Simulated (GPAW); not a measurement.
**Cost against accuracy in the optics of TiO2 (model structure)**

Aim: to see which settings the spectrum of TiO2 (model structure) depends on, and what each costs. The cell was made here by substitution or stacking, whether or not such a phase is known. The cell given below was relaxed beforehand with the unnamed code.

Calculated with GPAW 26.7.0; DFT, PBE, plane-wave PAW (GPAW data sets), scalar-relativistic, RPA, optical limit.

## Step 1: The starting structure

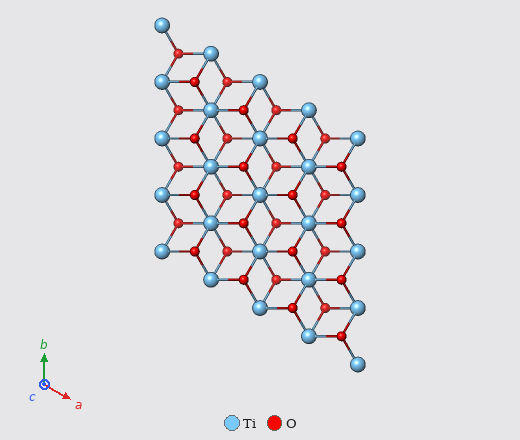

Start, viewed from above; titanium blue, oxygen red. 4×4×1 cells are drawn. Some periodic images of atoms are drawn too.

The cell holds 3 atoms: 1 Ti and 2 O. Cell: a = 2.989 Å, b = 2.989 Å, c = 18.848 Å, α = 90.0°, β = 90.0°, γ = 120.0°. All S replaced by O in a single layer of TiS2. Vacuum lies along c.

## Step 2: Ground state

First the ground state: is it a metal or has it a gap?

This step: DFT, PBE, plane-wave PAW (GPAW data sets), scalar-relativistic, ground state (GPAW 26.7.0).

gs.py reads:

```python
from ase import Atoms
from ase.dft.bandgap import bandgap
from gpaw import GPAW, PW, FermiDirac

atoms = Atoms(['Ti', 'O', 'O'],
              cell=[[2.98919468, 0.00000000, 0.00000000],
                    [-1.49459734, 2.58871853, 0.00000000],
                    [0.00000000, 0.00000000, 18.84750000]],
              scaled_positions=[[1.00000000, 1.00000000, 0.50000000],
                                [0.33333333, 0.66666667, 0.44879672],
                                [0.66666667, 0.33333333, 0.55120328]],
              pbc=[True, True, False])
atoms.calc = GPAW(mode=PW(500), xc='PBE', kpts={'size': (9, 9, 1), 'gamma': True},
                  occupations=FermiDirac(0.05), maxiter=150, txt='gs.txt')
print('energy (eV)', atoms.get_potential_energy())
print('Fermi level (eV)', atoms.calc.get_fermi_level())
print('valence electrons', atoms.calc.get_number_of_electrons())
print('gap (eV)', bandgap(atoms.calc, output=None)[0])
print('direct gap (eV)', bandgap(atoms.calc, direct=True, output=None)[0])
atoms.calc.write('gs.gpw')
```

Started as:

```bash
> OMP_NUM_THREADS=1 python gs.py
```

Numbers of over 12 decimals in the logs are rounded to 6 here.

What it wrote:

```text
__  _  _
 | _ |_)|_||  |
 |__||  | ||/\| - 26.7.0

Versions:
  Python: 3.12.14
  ASE:    3.29.0
  Numpy:  2.5.5
  Scipy:  1.18.1
  Libxc:  7.0.0

Input parameters:
  mode=PW(ecut=500.0),
  kpts=MonkhorstPack(size=(9, 9, 1), gamma=True),
  maxiter=150,
  occupations=Occupations(name='fermi-dirac', width=0.05, fixmagmom=False),
  xc=XC(name='PBE')

Diagonalizing LCAO Hamiltonian
Converting LCAO to pw mode

           OTi
[...]
|         17 |         1.921 |     0.000 |
|         18 |         2.410 |     0.000 |

Gap: 2.764 eV
Transition (v -> c):
  (s=0, k=4, n=11, [0.33, -0.11, 0.00]) -> (s=0, k=0, n=12, [0.00, 0.00, 0.00])
Direct/indirect transitions are different
Direct gap: 2.908 eV
Transition at: (s=0, k=0, n=11, [0.00, 0.00, 0.00])
vacuum-level: 2.845  # V

--- standard output ---
energy (eV) -24.907828
Fermi level (eV) -4.381366
valence electrons 24.0
gap (eV) 2.763621
direct gap (eV) 2.907639
[key lines of the parts left out:]
Converged in 14 steps
Free energy:     -24.907828
dipole moment: (-4.814138, -8.338332, 0.000005)  # |e|*Ang
```

The job ended after 18 s (1 thread of Arm Neoverse V1, shared host; peak memory 0.18 GiB).

Numbers from this step:

```
energy                 : -24.91 eV
Fermi energy           : -4.381 eV
gap on the k-mesh      : 2.764 eV
direct gap on the mesh : 2.908 eV
electrons              : 24
```

There is a gap, 2.76 eV on this mesh (points off the mesh can give less), so no carriers' term is needed.

## Step 3: Bands for the response

The response needs many more empty bands than the density does.

This step: DFT, PBE, plane-wave PAW (GPAW data sets), scalar-relativistic, bands at fixed density (GPAW 26.7.0).

nscf.py reads:

```python
from ase.dft.bandgap import bandgap
from gpaw import GPAW, FermiDirac

calc = GPAW('gs.gpw').fixed_density(kpts={'size': (24, 24, 1), 'gamma': True}, nbands=37, convergence={'bands': 31},
                                    occupations=FermiDirac(0.001), txt='nscf.txt')
print('gap (eV)', bandgap(calc, output=None)[0])
print('direct gap (eV)', bandgap(calc, direct=True, output=None)[0])
calc.write('full.gpw', mode='all')
```

Started as:

```bash
> OMP_NUM_THREADS=1 python nscf.py
```

What it wrote:

```text
Diagonalizing LCAO Hamiltonian
Converting LCAO to pw mode
convergence criteria:
- Maximum integral of absolute [eigenst]ate change: 4e-08 eV^2 / valence electron
maximum number of iterations: 150

SCF iterations
|iter     |      energy | eigst |  dens |
|iter:   1||             | +2.87 |       |
|iter:   2||             | +1.47 |       |
|iter:   3||             | +0.20 |       |
[...]
|iter:  10||             | -6.43 |       |
|iter:  11||             | -7.29 |       |
|iter:  12||             | -7.86c|       |
SCF steps: 12
  __  _  _
 | _ |_)|_||  |
 |__||  | ||/\| - 26.7.0

Versions:
  Python: 3.12.14
  ASE:    3.29.0
  Numpy:  2.5.5
  Scipy:  1.18.1
  Libxc:  7.0.0

Input parameters:
  mode=PW(ecut=500.0),
  convergence={'bands': 31},
  gpts=array([16, 16, 98]),
  kpts=MonkhorstPack(size=(24, 24, 1), gamma=True),
  maxiter=150,
  nbands=37,
  occupations=Occupations(name='fermi-dirac', width=0.001, fixmagmom=False),
  parallel={},
  xc=XC(name='PBE')

--- standard output ---
gap (eV) 2.718179
direct gap (eV) 2.907639
```

Run time: 2.1 min. Hardware: 1 thread; peak memory 0.36 GiB.

Read-outs, printed or worked out from the files:

| Quantity | Value |
| --- | --- |
| gap on the k-mesh | 2.718 eV |

## Step 4: Dielectric function, RPA

Local fields let the induced charge screen the field inside the cell, which as a rule lowers ε, most along directions where the density is uneven.

This step: DFT, PBE, plane-wave PAW (GPAW data sets), scalar-relativistic, RPA, optical limit (GPAW 26.7.0).

df.py reads:

```python
from gpaw.response.df import DielectricFunction

df = DielectricFunction('full.gpw', frequencies={'type': 'nonlinear', 'domega0': 0.03, 'omega2': 8},
                        ecut=50,
                        eta=0.05,
                        nbands=31,
                        truncation='2D',
                        txt='df.txt')
for direction in ['x', 'z']:
    df.get_polarizability(xc='RPA', direction=direction, filename=f'df_{direction}.csv')
```

Started as:

```bash
> OMP_NUM_THREADS=1 python df.py
```

What it wrote:

```text
Using integrator: PointIntegrator
NonLinearFrequencyDescriptor(from 0.000 to 78.754 eV, 518 points)
Nonperiodic BCs:  [False False  True]
Using integrator: PointIntegrator
NonLinearFrequencyDescriptor(from 0.000 to 78.754 eV, 518 points)
Nonperiodic BCs:  [False False  True]

Calculating chi0 body with:
    Ground state adapter containing:
    Number of spins: 1
    Number of kpoints: 576
    Number of irreducible kpoints: 61
    Number of completely occupied states: 12
    Number of partially occupied states: 12

    Linear response parametrization:
    q_c: [0.0, 0.0, 0.0]
[...]
Calculating chi0 optical extensions with:
    Ground state adapter containing:
    Number of spins: 1
    Number of kpoints: 576
    Number of irreducible kpoints: 61
    Number of completely occupied states: 12
    Number of partially occupied states: 12

    Linear response parametrization:
    Number of frequency points: 518
    Planewave cutoff: 50.0
    Number of bands: 31
    Number of planewaves: 123
    Broadening (eta): 0.05
Integrating chi0 head and wings.

Symmetries of q_c:
    Direct symmetries (Uq -> q): 12
    Indirect symmetries (TUq -> q): 0
In total 12 allowed symmetries.

61 groups of equivalent kpoints. 89.409722% reduction.

Integral kind: spectral function wings
```

Run time: 27 s. Hardware: 1 thread; peak memory 0.63 GiB.

This step gave:

- static polarisability along x: 1.936 Å

The absorbance of the free sheet, E ∥ x has structure finer than the step of the table below, so its rows give means over 0.5 eV, whole bins alone (the curve runs from 0 to 11.6 eV). Peaks (eV: height): 3.68: 6.05, 4.42: 10.7, 5.51: 8.87, 6.07: 13.5, 7.15: 15.6, 8.03: 13.2, 9.75: 7.04.

Sum at mesh points, not converged in k; values under the direct gap are tails of Lorentzian lines. The absorbance of the free sheet, E ∥ x by photon energy; means over each step:

| photon energy (eV) | absorbance of the free sheet, E ∥ x (%) |
| --- | --- |
| 0.5 | 0.00137 |
| 1.0 | 0.00567 |
| 1.5 | 0.0151 |
| 2.0 | 0.0371 |
| 2.5 | 0.122 |
| 3.0 | 1.89 |
| 3.5 | 4.50 |
| 4.0 | 4.74 |
| 4.5 | 8.74 |
| 5.0 | 6.77 |
| 5.5 | 6.95 |
| 6.0 | 9.59 |
| 6.5 | 11.8 |
| 7.0 | 14.1 |
| 7.5 | 10.3 |
| 8.0 | 9.74 |
| 8.5 | 4.76 |
| 9.0 | 4.19 |
| 9.5 | 4.11 |
| 10.0 | 3.66 |
| 10.5 | 1.57 |
| 11.0 | 1.04 |

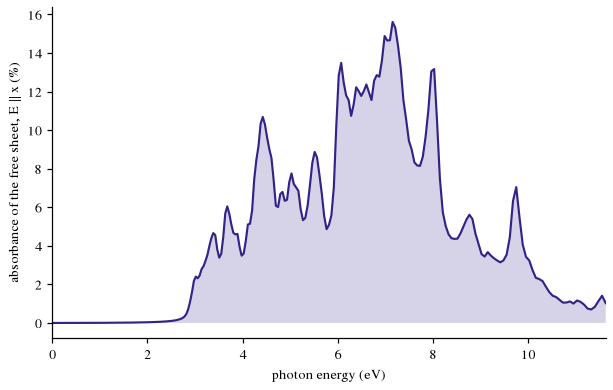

Absorbance of the free sheet, E ∥ x against photon energy.

## Step 5: Fewer bands

Transitions reach only as high as the empty bands summed, and the bands left out also lower the static response.

df.py, as its differences from that of step 4:

```diff
@@ -5,6 +5,6 @@
                         eta=0.05,
-                        nbands=31,
+                        nbands=18,
                         truncation='2D',
                         txt='df.txt')
-for direction in ['x', 'z']:
+for direction in ['x']:
     df.get_polarizability(xc='RPA', direction=direction, filename=f'df_{direction}.csv')
```

Started as:

```bash
> OMP_NUM_THREADS=1 python df.py
```

What it wrote:

```text
Using integrator: PointIntegrator
NonLinearFrequencyDescriptor(from 0.000 to 70.275 eV, 506 points)
Nonperiodic BCs:  [False False  True]
Using integrator: PointIntegrator
NonLinearFrequencyDescriptor(from 0.000 to 70.275 eV, 506 points)
Nonperiodic BCs:  [False False  True]

Calculating chi0 body with:
    Ground state adapter containing:
    Number of spins: 1
    Number of kpoints: 576
    Number of irreducible kpoints: 61
    Number of completely occupied states: 12
    Number of partially occupied states: 12

    Linear response parametrization:
    q_c: [0.0, 0.0, 0.0]
[...]
Calculating chi0 optical extensions with:
    Ground state adapter containing:
    Number of spins: 1
    Number of kpoints: 576
    Number of irreducible kpoints: 61
    Number of completely occupied states: 12
    Number of partially occupied states: 12

    Linear response parametrization:
    Number of frequency points: 506
    Planewave cutoff: 50.0
    Number of bands: 18
    Number of planewaves: 123
    Broadening (eta): 0.05
Integrating chi0 head and wings.

Symmetries of q_c:
    Direct symmetries (Uq -> q): 12
    Indirect symmetries (TUq -> q): 0
In total 12 allowed symmetries.

61 groups of equivalent kpoints. 89.409722% reduction.

Integral kind: spectral function wings
```

Run time: 15 s. Hardware: 1 thread; peak memory 0.61 GiB.

Numbers from this step:

| Quantity | Value |
| --- | --- |
| static polarisability along x | 1.806 Å |

The runs together. Table of absorbance of the free sheet by photon energy; read off at these points:

| photon energy (eV) | base run (%) | fewer bands (%) |
| --- | --- | --- |
| 0.50 | 0.00125 | 0.00124 |
| 1.00 | 0.00548 | 0.00547 |
| 1.50 | 0.0147 | 0.0147 |
| 2.00 | 0.0356 | 0.0357 |
| 2.50 | 0.104 | 0.105 |
| 3.00 | 2.31 | 2.32 |
| 3.50 | 3.49 | 3.51 |
| 4.00 | 3.54 | 3.57 |
| 4.42 | 10.6 | 10.7 |
| 4.50 | 9.85 | 9.89 |
| 5.00 | 7.48 | 7.51 |
| 5.50 | 8.70 | 8.69 |
| 6.00 | 11.8 | 11.8 |
| 6.07 | 13.5 | 13.5 |
| 6.50 | 11.8 | - |
| 7.00 | 14.8 | - |
| 7.15 | 15.6 | - |
| 7.50 | 9.42 | - |
| 8.00 | 13.1 | - |
| 8.50 | 4.37 | - |
| 9.00 | 3.76 | - |
| 9.50 | 3.32 | - |
| 10.00 | 3.31 | - |
| 10.50 | 1.46 | - |
| 11.00 | 1.10 | - |
| 11.50 | 1.21 | - |

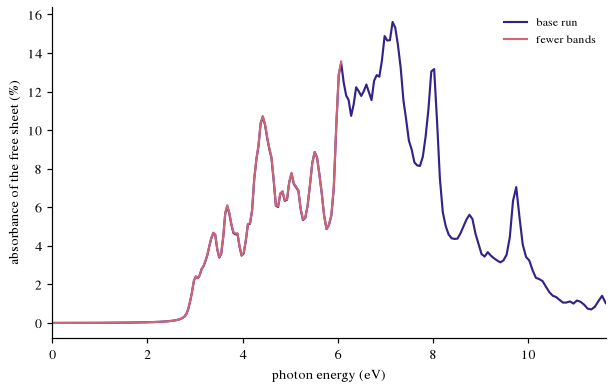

Absorbance of the free sheet, plotted against photon energy.

The static polarisability goes from 1.94 to 1.81 Å, at about the same cost with the bands' step included (this step alone took 15 s, against 27 s). The two runs hold different numbers of directions, so their times don't compare closely.

## Step 6: Local-field cutoff, 100 eV

The size of the dielectric matrix is changed.

df.py reads:

```python
from gpaw.response.df import DielectricFunction

df = DielectricFunction('full.gpw', frequencies={'type': 'nonlinear', 'domega0': 0.03, 'omega2': 8},
                        ecut=100,
                        eta=0.05,
                        nbands=31,
                        truncation='2D',
                        txt='df.txt')
for direction in ['z']:
    df.get_polarizability(xc='RPA', direction=direction, filename=f'df_{direction}.csv')
```

Started as:

```bash
> OMP_NUM_THREADS=1 python df.py
```

What it wrote:

```text
Using integrator: PointIntegrator
NonLinearFrequencyDescriptor(from 0.000 to 78.754 eV, 518 points)
Nonperiodic BCs:  [False False  True]
Using integrator: PointIntegrator
NonLinearFrequencyDescriptor(from 0.000 to 78.754 eV, 518 points)
Nonperiodic BCs:  [False False  True]

Calculating chi0 body with:
    Ground state adapter containing:
    Number of spins: 1
    Number of kpoints: 576
    Number of irreducible kpoints: 61
    Number of completely occupied states: 12
    Number of partially occupied states: 12

    Linear response parametrization:
    q_c: [0.0, 0.0, 0.0]
[...]
Calculating chi0 optical extensions with:
    Ground state adapter containing:
    Number of spins: 1
    Number of kpoints: 576
    Number of irreducible kpoints: 61
    Number of completely occupied states: 12
    Number of partially occupied states: 12

    Linear response parametrization:
    Number of frequency points: 518
    Planewave cutoff: 100.0
    Number of bands: 31
    Number of planewaves: 349
    Broadening (eta): 0.05
Integrating chi0 head and wings.

Symmetries of q_c:
    Direct symmetries (Uq -> q): 12
    Indirect symmetries (TUq -> q): 0
In total 12 allowed symmetries.

61 groups of equivalent kpoints. 89.409722% reduction.

Integral kind: spectral function wings
```

Elapsed: 86 s, on 1 thread; peak memory 3.1 GiB.

The Im polarisability per area has structure finer than the step of the table below, so its rows give means over 0.5 eV, whole bins alone (the curve runs from 0 to 11.6 eV). Peaks (eV: height): base run 8.21: 0.0771, 9.48: 0.0731; local-field cutoff, 100 eV 8.15: 0.0803, 9.48: 0.0726.

The runs together. The Im polarisability per area by photon energy; means over each step:

| photon energy (eV) | base run (Å) | local-field cutoff, 100 eV (Å) |
| --- | --- | --- |
| 0.5 | 3.8e-5 | 3.8e-5 |
| 1.0 | 7.8e-5 | 7.8e-5 |
| 1.5 | 1.2e-4 | 1.2e-4 |
| 2.0 | 1.7e-4 | 1.7e-4 |
| 2.5 | 2.3e-4 | 2.3e-4 |
| 3.0 | 4.6e-4 | 4.2e-4 |
| 3.5 | 0.00169 | 0.00158 |
| 4.0 | 0.00215 | 0.00218 |
| 4.5 | 0.00432 | 0.00386 |
| 5.0 | 0.00657 | 0.00593 |
| 5.5 | 0.00987 | 0.00892 |
| 6.0 | 0.0102 | 0.0109 |
| 6.5 | 0.0112 | 0.0117 |
| 7.0 | 0.0114 | 0.0116 |
| 7.5 | 0.00645 | 0.00628 |
| 8.0 | 0.0476 | 0.0472 |
| 8.5 | 0.0489 | 0.0504 |
| 9.0 | 0.0419 | 0.0437 |
| 9.5 | 0.0595 | 0.0591 |
| 10.0 | 0.0319 | 0.0318 |
| 10.5 | 0.0371 | 0.0364 |
| 11.0 | 0.0449 | 0.0450 |

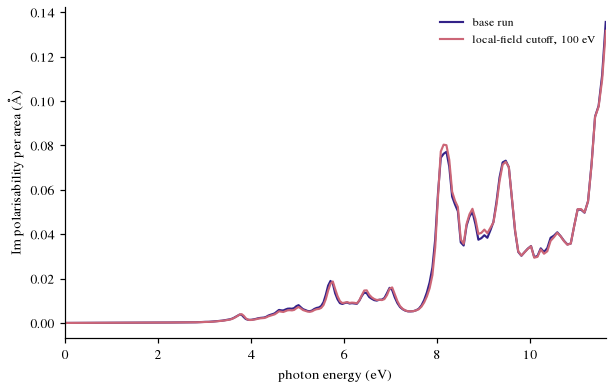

Im polarisability per area, plotted against photon energy.

## Step 7: Scissors of 0.5 eV

A scissors shift moves all empty bands up rigidly, as a cheap stand-in for the quasiparticle correction.

df.py reads:

```python
from gpaw.response.df import DielectricFunction

df = DielectricFunction('full.gpw', frequencies={'type': 'nonlinear', 'domega0': 0.03, 'omega2': 8},
                        ecut=50,
                        eta=0.05,
                        nbands=31,
                        truncation='2D',
                        eshift=0.5,
                        txt='df.txt')
for direction in ['x']:
    df.get_polarizability(xc='RPA', direction=direction, filename=f'df_{direction}.csv')
```

Started as:

```bash
> OMP_NUM_THREADS=1 python df.py
```

What it wrote:

```text
Using integrator: PointIntegrator
NonLinearFrequencyDescriptor(from 0.000 to 78.754 eV, 518 points)
Nonperiodic BCs:  [False False  True]
Using integrator: PointIntegrator
NonLinearFrequencyDescriptor(from 0.000 to 78.754 eV, 518 points)
Nonperiodic BCs:  [False False  True]

Calculating chi0 body with:
    Ground state adapter containing:
    Number of spins: 1
    Number of kpoints: 576
    Number of irreducible kpoints: 61
    Number of completely occupied states: 12
    Number of partially occupied states: 12

    Linear response parametrization:
    q_c: [0.0, 0.0, 0.0]
[...]
Calculating chi0 optical extensions with:
    Ground state adapter containing:
    Number of spins: 1
    Number of kpoints: 576
    Number of irreducible kpoints: 61
    Number of completely occupied states: 12
    Number of partially occupied states: 12

    Linear response parametrization:
    Number of frequency points: 518
    Planewave cutoff: 50.0
    Number of bands: 31
    Number of planewaves: 123
    Broadening (eta): 0.05
Integrating chi0 head and wings.

Symmetries of q_c:
    Direct symmetries (Uq -> q): 12
    Indirect symmetries (TUq -> q): 0
In total 12 allowed symmetries.

61 groups of equivalent kpoints. 89.409722% reduction.

Integral kind: spectral function wings
```

Run time: 29 s. Hardware: 1 thread; peak memory 0.63 GiB.

Read-outs, printed or worked out from the files:

- static polarisability along x: 1.775 Å

The absorbance of the free sheet has structure finer than the step of the table below, so its rows give means over 0.5 eV, whole bins alone (the curve runs from 0 to 11.6 eV). Peaks (eV: height): base run 3.68: 6.05, 4.42: 10.7, 5.51: 8.87, 6.07: 13.5, 7.15: 15.6, 8.03: 13.2, 9.75: 7.04; scissors of 0.5 eV 4.16: 6.85, 4.93: 11.6, 6.02: 9.62, 6.55: 14.5, 7.67: 16.9, 8.52: 14.1, 10.24: 7.52.

The runs together. The absorbance of the free sheet by photon energy; means over each step:

| photon energy (eV) | base run (%) | scissors of 0.5 eV (%) |
| --- | --- | --- |
| 0.5 | 0.00137 | 9.8e-4 |
| 1.0 | 0.00567 | 0.00395 |
| 1.5 | 0.0151 | 0.00999 |
| 2.0 | 0.0371 | 0.0217 |
| 2.5 | 0.122 | 0.0480 |
| 3.0 | 1.89 | 0.148 |
| 3.5 | 4.50 | 2.20 |
| 4.0 | 4.74 | 5.12 |
| 4.5 | 8.74 | 5.31 |
| 5.0 | 6.77 | 9.62 |
| 5.5 | 6.95 | 7.39 |
| 6.0 | 9.59 | 7.54 |
| 6.5 | 11.8 | 10.3 |
| 7.0 | 14.1 | 12.6 |
| 7.5 | 10.3 | 15.0 |
| 8.0 | 9.74 | 10.9 |
| 8.5 | 4.76 | 10.3 |
| 9.0 | 4.19 | 5.03 |
| 9.5 | 4.11 | 4.41 |
| 10.0 | 3.66 | 4.31 |
| 10.5 | 1.57 | 3.85 |
| 11.0 | 1.04 | 1.64 |

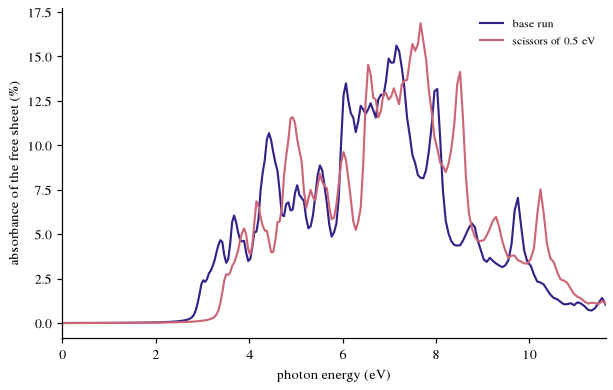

Absorbance of the free sheet, plotted against photon energy.

The static polarisability goes from 1.94 to 1.77 Å, at about the same cost with the bands' step included (this step alone took 29 s, against 27 s). The two runs hold different numbers of directions, so their times don't compare closely.

## Step 8: The ladder

Missteps, static runs and runs along another axis are left out of this table.

Times include the step that made the bands; memory is that of the last step alone.

Times are for 1 thread of Arm Neoverse V1, shared host. The series side by side:

| no. | run | static polarisability along x (Å) | time | memory (GiB) |
| --- | --- | --- | --- | --- |
| 1 | dielectric function, RPA | 1.936 | 2.6 min | 0.63 |
| 2 | fewer bands | 1.806 | 2.4 min | 0.61 |
| 3 | scissors of 0.5 eV | 1.775 | 2.6 min | 0.63 |

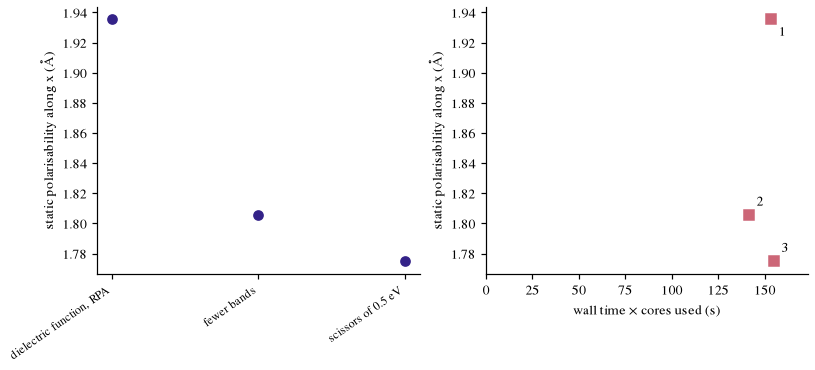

The series as plots; the last panel sets the first result against cost, with the runs numbered as in the table.

## Step 9: Summary of results

```json
{
 "static polarisability along x": "1.94 Å"
}
```

In words: The static polarisability moves most in “scissors of 0.5 eV” (-8 %) and “fewer bands” (-7 %). On the mesh the gap is 2.72 eV and the least direct gap 2.91 eV, so on this mesh the band edges lie at different points. Across the runs of step 8 the static polarisability along x runs from 1.77 Å (scissors of 0.5 eV) to 1.94 Å (dielectric function, RPA). Excitons and phonon-assisted transitions are missing; PBE gaps are as a rule too small, which pulls the onset down and the polarisability up. The curves end at 12 eV, about where the summed bands run out. GPAW gives the polarisability directly, with the Coulomb interaction cut off across the sheet. In this version of GPAW the matrix elements of the optical limit are incomplete, which can lower ε − 1 by up to a tenth where first-row anions or d states rule, and shift it by more in d metals. In the base run the sum runs over mesh points 0.10 Å⁻¹ apart with no interpolation, so peaks are partly noise of the mesh and static values carry its error.

[Machine, clock and banner lines and Python warnings are left out of the logs.]

[Logs are printed without paths, hosts, clocks, repeated set-up lines and the standing remarks that a program may print on its own settings, such as how far it seeks lower states.]

[Hosts, paths, dates, database ids (printed as entryN), source tags and the programs' standing remarks are cut or masked in the printed files.]
